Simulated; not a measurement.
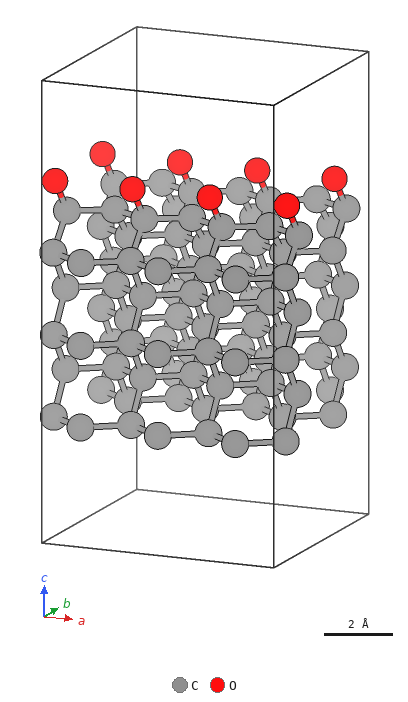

The input geometry (ball-and-stick view of the 3 × 2 repeat of the cell, with the vacuum cut short, seen slightly off an axis). An atom can appear more than once, as a periodic image. Near neighbours in the periodic cell (some may lie outside the picture): C has 3 C at 1.43 to 1.54 Å; C has 4 C at 1.47 to 1.59 Å; C has 3 C at 1.43 to 1.47 Å and 1 O at 1.43 Å; O has 1 C at 1.43 Å.

# Geometry relaxation of C₁₂O (part 1 of 3)

The run: geometry relaxation of C₁₂O (slab, 13 atoms in the cell). Method and program: DFT PBEsol, scalar-relativistic, plane waves, PAW, spin-polarised.

The structure derives from an entry of the Crystallography Open Database. The input holds or restrains some coordinates. Forces given for the steps count only the free coordinates. It belongs to a series of runs on one base structure; here: O over the place (0/4, 3/4) of the surface cell, its height relaxed. Figures and captions count atoms from 1; the log counts them from 0 in places.

**Input file**
```yaml
crystal:
  lattice:
    - [2.5129226041, 0.0, 0.0]
    - [0.0, 3.5538092279, 0.0]
    - [0.0, 0.0, 25.2823065103]
  atoms:
    - { symbol: C, position: [0.5, 0.0, 0.3362035025] }
    - { symbol: C, position: [0.0, 0.25, 0.3362035025] }
    - { symbol: C, position: [0.0, 0.5, 0.3859007602] }
    - { symbol: C, position: [0.5, 0.75, 0.3859007602] }
    - { symbol: C, position: [0.5, 0.0, 0.4355980179] }
    - { symbol: C, position: [0.0, 0.25, 0.4355980179] }
    - { symbol: C, position: [0.0, 0.5012213661, 0.4850750696] }
    - { symbol: C, position: [0.5, 0.7487786339, 0.4850750696] }
    - { symbol: C, position: [0.5, 0.0097937657, 0.5360759099] }
    - { symbol: C, position: [0.0, 0.2402062343, 0.5360759099] }
    - { symbol: C, position: [0.0, 0.5296167304, 0.5777788143] }
    - { symbol: C, position: [0.5, 0.7203832696, 0.5777788143] }
    - { symbol: O, position: [0.0, 1.2796167304, 0.6220785699], spin: 2.0 }
basis:
  ecutwfc: 420
kpoints:
  mp_grid: { grid: [11, 8, 1] }
hamiltonian:
  xc: pbesol
scf:
  occupations: { method: gaussian, width: 0.05 }
output:
  forces: true
  eigenvalues: true
  populations: true
  write_density: true
  write_potential: true
  elf: true
  volumetric_format: npy
magnetization:
  spin_polarized: true
relax:
  adjacent_minimum: "off"
  f_tol: 0.02
  max_steps: 25
  constraints:
    - { sites: [0, 1, 2, 3, 4, 5, 6, 7, 8, 9, 10, 11] }
    - { site: 12, fix: xy }
efield:
  axis: 3
  dipole_correction: true
  ramp_width: 0.04
```

Launch command:
```bash
dft run input.yaml --threads 2 --pin off --max-ram 5120MiB --backend cpu --events-out ev --progress --plain --runs-dir out
```

**The program's output**
```
Engine: dft, aarch64-unknown-linux-gnu
Pseudopotentials: kind: paw
Pseudopotential: C, paw, valence charge 4, recommended cutoff 420 eV (normal), C.paw
Pseudopotential: O, paw, valence charge 6, recommended cutoff 420 eV (normal), O.paw
Functional definition: PBEsol
  exchange = pbesol_x
  correlation = pbesol_c
Crystal: 13 atoms, lattice volume = 225.782 Å³
Basis set: ecut = 420 eV, 4403 PW (Γ), exchange–correlation on 36×48×360 points (8 copies of the dense FFT grid, shifted against one another)
Bands: 41, of which v1, the nominal top of the filled ones, is band 27 counted from 1 (26 counted from 0)
Symmetry: 2 space group operations
k-points: 30 of 88 (time reversal used)
Non-local potential: C, projectors of the file, l = 0: 2, l = 1: 2, l = 2: 1
Non-local potential: O, projectors of the file, l = 0: 2, l = 1: 2, l = 2: 1
PAW form: soft (Blöchl's): semilocal exchange-correlation on the pseudo side does not see the compensation charge
PAW frozen core: C, regenerated for the run's functional, and the local potential with it (the file was generated under x = pbe(κ = 0.804, μ = 0.2195149727645171), c = pbe(β = 0.06672455060314922))
PAW frozen core: O, regenerated for the run's functional, and the local potential with it (the file was generated under x = pbe(κ = 0.804, μ = 0.2195149727645171), c = pbe(β = 0.06672455060314922))
PAW one-centre angular grid: C, 110 points (default); XC on 64 Gauss nodes
PAW one-centre angular grid: O, 110 points (default); XC on 64 Gauss nodes
Initial density: superposition of atomic densities (neutral atoms: chi_scale 0, normalization atom)
Starting moments: Σ|m| = 2 μB on 1 of 13 sites
Initial wavefunctions: pseudopotential atomic-orbital guess
Functional: x = pbesol(κ = 0.804, μ = 0.12345679012345678), c = pbesol(β = 0.046)
SCF iter   1: F=—  HF=-3513.921954 eV  |F-HF|=—  |Δ(HF+E_count)|=         —  Δρ=4.68e-2 (↑4.26e-2 ↓4.68e-2)  dr2=9.70e0  dr2_m=1.03e0  M=0.884 μB ∫|m|=1.051 μB  β_m=0.30  ethr=3.10e-3  p=0.000 e·Å  D=1.74e-8 V/Å  ΔV_dip=-0.00 eV  dr2_dipole=1.04e-1  V_vac-E_F(+/−)=8.26/8.26 eV  ⟨swp⟩=8.8  Hψ=15173  notcnv=0  defer=207
efield: sawtooth ramp at fractional position 0.9591 (placed from the atoms, in the widest stretch of the axis that holds none; the zero of the levels goes with the place), width 0.0400; the density the first Hamiltonian is built on has a dipole p = 0.000 e·Å; the dipole correction subtracts the counter field D = 1.74e-8 V/Å, which shifts the + side's vacuum level by -0.00 eV against the − side's; the planar-averaged density in the ramp window peaks in size at 1.3e-6 e/Å³
preconditioner: auto → LDOS  [metal: Δε(μ)=0.022 eV  Ē_g=16.347 eV  σ=0.050 eV  W_gap=0.23  n_scr=34 (ndim 8)  ℏωp=18.2 eV  f_vac=0.600  D(μ)=3.38/eV (n_scr^D=12)]
spin=Collinear: LDOS preconditioning applied to the charge; magnetization (m = ρ↑ − ρ↓) channel mixes plain (no charge-response kernel on spin).
SCF iter   2: F=—  HF=-3512.270983 eV  |F-HF|=—  |Δ(HF+E_count)|=    1.65e0  Δρ=3.81e-2 (↑2.83e-2 ↓3.81e-2)  dr2=6.36e0  dr2_m=8.81e-1  M=0.666 μB ∫|m|=0.860 μB  β_m=0.30  ethr=3.10e-3  p=-0.020 e·Å  D=-1.58e-2 V/Å  ΔV_dip=0.40 eV  dr2_dipole=1.10e0  V_vac-E_F(+/−)=8.07/7.67 eV  ⟨swp⟩=3.0  Hψ=4908  notcnv=0  defer=489  κ⁻¹=1.0e0(r=1)
SCF iter   3: F=—  HF=-3511.825838 eV  |F-HF|=—  |Δ(HF+E_count)|=   4.45e-1  Δρ=2.97e-2 (↑2.02e-2 ↓2.97e-2)  dr2=4.19e0  dr2_m=5.35e-1  M=0.635 μB ∫|m|=0.819 μB  β_m=0.30  ethr=3.10e-3  p=-0.030 e·Å  D=-2.42e-2 V/Å  ΔV_dip=0.61 eV  dr2_dipole=9.39e-1  V_vac-E_F(+/−)=7.99/7.38 eV  ⟨swp⟩=2.0  Hψ=2294  notcnv=0  defer=489  κ⁻¹=8.4e-2(r=2)
SCF iter   4: F=—  HF=-3511.318245 eV  |F-HF|=—  |Δ(HF+E_count)|=   5.08e-1  Δρ=1.21e-2 (↑1.21e-2 ↓6.24e-3)  dr2=1.06e0  dr2_m=1.24e-1  M=0.793 μB ∫|m|=0.983 μB  β_m=0.30  ethr=3.10e-3  p=-0.072 e·Å  D=-5.74e-2 V/Å  ΔV_dip=1.45 eV  dr2_dipole=3.37e-1  V_vac-E_F(+/−)=8.03/6.57 eV  ⟨swp⟩=2.3  Hψ=4808  notcnv=0  defer=500  κ⁻¹=1.7e-3(r=3)
SCF iter   5: F=—  HF=-3511.339673 eV  |F-HF|=—  |Δ(HF+E_count)|=   2.14e-2  Δρ=8.48e-3 (↑8.48e-3 ↓8.06e-3)  dr2=8.58e-2  dr2_m=1.28e-1  M=0.757 μB ∫|m|=0.963 μB  β_m=0.30  ethr=1.97e-3  p=-0.069 e·Å  D=-5.57e-2 V/Å  ΔV_dip=1.41 eV  dr2_dipole=2.82e-3  V_vac-E_F(+/−)=7.91/6.50 eV  ⟨swp⟩=1.8  Hψ=2453  notcnv=0  defer=495  κ⁻¹=1.2e-3(r=4)
SCF iter   6: F=—  HF=-3511.370570 eV  |F-HF|=—  |Δ(HF+E_count)|=   3.09e-2  Δρ=7.31e-3 (↑6.22e-3 ↓7.31e-3)  dr2=2.35e-2  dr2_m=9.17e-2  M=0.748 μB ∫|m|=0.988 μB  β_m=0.30  ethr=1.59e-4  p=-0.077 e·Å  D=-6.15e-2 V/Å  ΔV_dip=1.55 eV  dr2_dipole=1.58e-3  V_vac-E_F(+/−)=7.87/6.31 eV  ⟨swp⟩=2.4  Hψ=4188  notcnv=0  defer=498  κ⁻¹=3.7e-4(r=5)
SCF iter   7: F=—  HF=-3511.393508 eV  |F-HF|=—  |Δ(HF+E_count)|=   2.29e-2  Δρ=6.32e-3 (↑4.97e-3 ↓6.32e-3)  dr2=9.84e-3  dr2_m=6.49e-2  M=0.756 μB ∫|m|=1.043 μB  β_m=0.30  ethr=4.35e-5  p=-0.084 e·Å  D=-6.73e-2 V/Å  ΔV_dip=1.70 eV  dr2_dipole=1.37e-3  V_vac-E_F(+/−)=7.84/6.14 eV  ⟨swp⟩=3.0  Hψ=4563  notcnv=0  defer=504  κ⁻¹=5.6e-5(r=6)
SCF iter   8: F=—  HF=-3511.411995 eV  |F-HF|=—  |Δ(HF+E_count)|=   1.85e-2  Δρ=5.22e-3 (↑4.44e-3 ↓5.22e-3)  dr2=3.98e-3  dr2_m=4.80e-2  M=0.771 μB ∫|m|=1.117 μB  β_m=0.30  ethr=1.82e-5  p=-0.088 e·Å  D=-7.05e-2 V/Å  ΔV_dip=1.78 eV  dr2_dipole=6.81e-4  V_vac-E_F(+/−)=7.86/6.08 eV  ⟨swp⟩=2.9  Hψ=4014  notcnv=0  defer=502  κ⁻¹=2.0e-5(r=7)
SCF iter   9: F=—  HF=-3511.427959 eV  |F-HF|=—  |Δ(HF+E_count)|=   1.60e-2  Δρ=4.73e-3 (↑4.09e-3 ↓4.73e-3)  dr2=4.25e-3  dr2_m=4.00e-2  M=0.774 μB ∫|m|=1.192 μB  β_m=0.30  ethr=7.37e-6  p=-0.090 e·Å  D=-7.24e-2 V/Å  ΔV_dip=1.83 eV  dr2_dipole=1.29e-3  V_vac-E_F(+/−)=7.87/6.04 eV  ⟨swp⟩=2.6  Hψ=3988  notcnv=0  defer=502  κ⁻¹=1.3e-5(r=8)
SCF iter  10: F=—  HF=-3511.443792 eV  |F-HF|=—  |Δ(HF+E_count)|=   1.58e-2  Δρ=4.24e-3 (↑3.95e-3 ↓4.24e-3)  dr2=2.50e-3  dr2_m=3.46e-2  M=0.778 μB ∫|m|=1.274 μB  β_m=1.20  ethr=7.37e-6  p=-0.092 e·Å  D=-7.41e-2 V/Å  ΔV_dip=1.87 eV  dr2_dipole=1.02e-3  V_vac-E_F(+/−)=7.88/6.01 eV  ⟨swp⟩=2.4  Hψ=3582  notcnv=0  defer=502
Mixer restart at iter 10: flushing history
spin-set hold released at iteration 10 (site moments contracting): the magnetisation degrees of freedom join the quasi-Newton model from the next iteration; the mixer history was flushed
SCF iter  11: F=—  HF=-3511.498875 eV  |F-HF|=—  |Δ(HF+E_count)|=   5.51e-2  Δρ=3.46e-3 (↑3.12e-3 ↓3.46e-3)  dr2=1.45e-2  dr2_m=2.17e-2  M=0.763 μB ∫|m|=1.543 μB  β_m=0.65  ethr=4.63e-6  p=-0.094 e·Å  D=-7.50e-2 V/Å  ΔV_dip=1.90 eV  dr2_dipole=5.73e-3  V_vac-E_F(+/−)=7.91/6.02 eV  ⟨swp⟩=3.4  Hψ=5287  notcnv=0  defer=503
density mixer auto → msr1: a metal under ldos (density of states about μ 0.83 of a free-electron gas's, 34 screened modes)
SCF iter  12: F=—  HF=-3511.526924 eV  |F-HF|=—  |Δ(HF+E_count)|=   2.80e-2  Δρ=3.03e-3 (↑2.95e-3 ↓3.03e-3)  dr2=7.61e-3  dr2_m=1.79e-2  M=0.762 μB ∫|m|=1.649 μB  β_m=0.82  ethr=4.63e-6  p=-0.106 e·Å  D=-8.50e-2 V/Å  ΔV_dip=2.15 eV  dr2_dipole=6.30e-4  V_vac-E_F(+/−)=7.94/5.79 eV  ⟨swp⟩=3.6  Hψ=5136  notcnv=0  defer=504
SCF iter  13: F=—  HF=-3511.559966 eV  |F-HF|=—  |Δ(HF+E_count)|=   3.30e-2  Δρ=2.37e-3 (↑2.13e-3 ↓2.37e-3)  dr2=1.24e-2  dr2_m=1.01e-2  M=0.762 μB ∫|m|=1.815 μB  β_m=0.86  ethr=4.63e-6  p=-0.102 e·Å  D=-8.18e-2 V/Å  ΔV_dip=2.07 eV  dr2_dipole=4.33e-3  V_vac-E_F(+/−)=7.96/5.89 eV  ⟨swp⟩=3.4  Hψ=5541  notcnv=0  defer=502
SCF iter  14: F=—  HF=-3511.581945 eV  |F-HF|=—  |Δ(HF+E_count)|=   2.20e-2  Δρ=1.11e-3 (↑9.31e-4 ↓1.11e-3)  dr2=1.31e-2  dr2_m=1.50e-3  M=0.774 μB ∫|m|=2.108 μB  β_m=0.74  ethr=4.63e-6  p=-0.122 e·Å  D=-9.79e-2 V/Å  ΔV_dip=2.47 eV  dr2_dipole=6.90e-4  V_vac-E_F(+/−)=7.99/5.52 eV  ⟨swp⟩=4.5  Hψ=6543  notcnv=0  defer=500
SCF iter  15: F=—  HF=-3511.581258 eV  |F-HF|=—  |Δ(HF+E_count)|=   6.87e-4  Δρ=6.63e-4 (↑6.55e-4 ↓6.63e-4)  dr2=1.98e-3  dr2_m=7.73e-4  M=0.777 μB ∫|m|=2.095 μB  β_m=0.71  ethr=4.63e-6  p=-0.120 e·Å  D=-9.61e-2 V/Å  ΔV_dip=2.43 eV  dr2_dipole=3.91e-4  V_vac-E_F(+/−)=7.99/5.56 eV  ⟨swp⟩=3.1  Hψ=4844  notcnv=0  defer=498
SCF iter  16: F=—  HF=-3511.582354 eV  |F-HF|=—  |Δ(HF+E_count)|=   1.10e-3  Δρ=3.24e-4 (↑2.79e-4 ↓3.24e-4)  dr2=2.99e-4  dr2_m=1.59e-4  M=0.781 μB ∫|m|=2.038 μB  β_m=0.79  ethr=3.67e-6  p=-0.119 e·Å  D=-9.55e-2 V/Å  ΔV_dip=2.41 eV  dr2_dipole=2.35e-5  V_vac-E_F(+/−)=7.98/5.57 eV  ⟨swp⟩=3.1  Hψ=4016  notcnv=0  defer=496
SCF iter  17: F=—  HF=-3511.582423 eV  |F-HF|=—  |Δ(HF+E_count)|=   6.93e-5  Δρ=2.41e-4 (↑2.27e-4 ↓2.41e-4)  dr2=1.42e-4  dr2_m=8.76e-5  M=0.786 μB ∫|m|=2.049 μB  β_m=0.89  ethr=5.54e-7  p=-0.119 e·Å  D=-9.58e-2 V/Å  ΔV_dip=2.42 eV  dr2_dipole=1.45e-6  V_vac-E_F(+/−)=7.98/5.56 eV  ⟨swp⟩=2.5  Hψ=4021  notcnv=0  defer=495
SCF iter  18: F=—  HF=-3511.582538 eV  |F-HF|=—  |Δ(HF+E_count)|=   1.15e-4  Δρ=1.74e-4 (↑9.72e-5 ↓1.74e-4)  dr2=1.34e-4  dr2_m=2.06e-5  M=0.789 μB ∫|m|=2.061 μB  β_m=0.95  ethr=2.63e-7  p=-0.120 e·Å  D=-9.63e-2 V/Å  ΔV_dip=2.43 eV  dr2_dipole=4.31e-6  V_vac-E_F(+/−)=7.98/5.54 eV  ⟨swp⟩=2.4  Hψ=3463  notcnv=0  defer=495
SCF iter  19: F=—  HF=-3511.582557 eV  |F-HF|=—  |Δ(HF+E_count)|=   1.87e-5  Δρ=1.06e-4 (↑1.06e-4 ↓5.18e-5)  dr2=4.97e-5  dr2_m=5.67e-6  M=0.790 μB ∫|m|=2.065 μB  β_m=0.74  ethr=2.49e-7  p=-0.120 e·Å  D=-9.63e-2 V/Å  ΔV_dip=2.44 eV  dr2_dipole=8.21e-7  V_vac-E_F(+/−)=7.98/5.54 eV  ⟨swp⟩=2.2  Hψ=3568  notcnv=0  defer=495
SCF iter  20: F=—  HF=-3511.582559 eV  |F-HF|=—  |Δ(HF+E_count)|=   2.47e-6  Δρ=5.77e-5 (↑3.18e-5 ↓5.77e-5)  dr2=5.64e-6  dr2_m=3.68e-6  M=0.789 μB ∫|m|=2.064 μB  β_m=0.66  ethr=1.85e-8  p=-0.120 e·Å  D=-9.61e-2 V/Å  ΔV_dip=2.43 eV  dr2_dipole=1.53e-7  V_vac-E_F(+/−)=7.98/5.55 eV  ⟨swp⟩=30.8  Hψ=35082  notcnv=0
SCF iter  21: F=—  HF=-3511.582567 eV  |F-HF|=—  |Δ(HF+E_count)|=   8.14e-6  Δρ=1.50e-5 (↑1.22e-5 ↓1.50e-5)  dr2=5.61e-7  dr2_m=3.17e-7  M=0.788 μB ∫|m|=2.067 μB  β_m=0.67  ethr=1.05e-8  p=-0.120 e·Å  D=-9.63e-2 V/Å  ΔV_dip=2.43 eV  dr2_dipole=1.01e-7  V_vac-E_F(+/−)=7.98/5.54 eV  ⟨swp⟩=20.1  Hψ=25896  notcnv=0
SCF iter  22: F=-3511.582569 eV  HF=-3511.582569 eV  |F-HF|=4.10e-7  |Δ(HF+E_count)|=   1.28e-6  Δρ=1.05e-5 (↑7.17e-6 ↓1.05e-5)  dr2=2.99e-7  dr2_m=1.24e-7  M=0.788 μB ∫|m|=2.067 μB  ethr=1.04e-9  p=-0.120 e·Å  D=-9.63e-2 V/Å  ΔV_dip=2.44 eV  dr2_dipole=1.51e-9  V_vac-E_F(+/−)=7.98/5.54 eV  ⟨swp⟩=18.1  Hψ=22433  notcnv=0
SCF 1 converged in 22 iterations: F = -3511.582569 eV  dr2 = 2.99e-7
  greatest PAW one-centre occupation: 0.884 electrons in one spin orbital (limit 2), on the O atom at site 12 (counted from 0), in its partial waves of l = 0
relax step   1: F+E_penalty+E_count = -3511.58256910 eV  Δ(F+E_penalty+E_count) = +0.000e0 eV  max|allowed force component| = 9.393e-1 eV/Å  Δτ_max = 0.0000 Å  (22 SCF iters, dr2 threshold 1.00e-5 eV, accepted)
Initial density: handed on by an earlier stage of this run
Starting moments: Σ|m| = 2 μB on 1 of 13 sites; this step starts from the density that it was given
Initial wavefunctions: those handed on with the density
iter 1 solved again at ethr=2.77e-5 eV; its pass at ethr=3.10e-3 eV (dr2=1.50e-2 eV) is discarded
```

Time and hardware: the PBEsol relaxation behind this (13 atoms in its input) needed 3.9 min on 2 threads of Arm Neoverse V2, with a peak memory of 0.72 GiB. The host was shared, and the program was a development build.
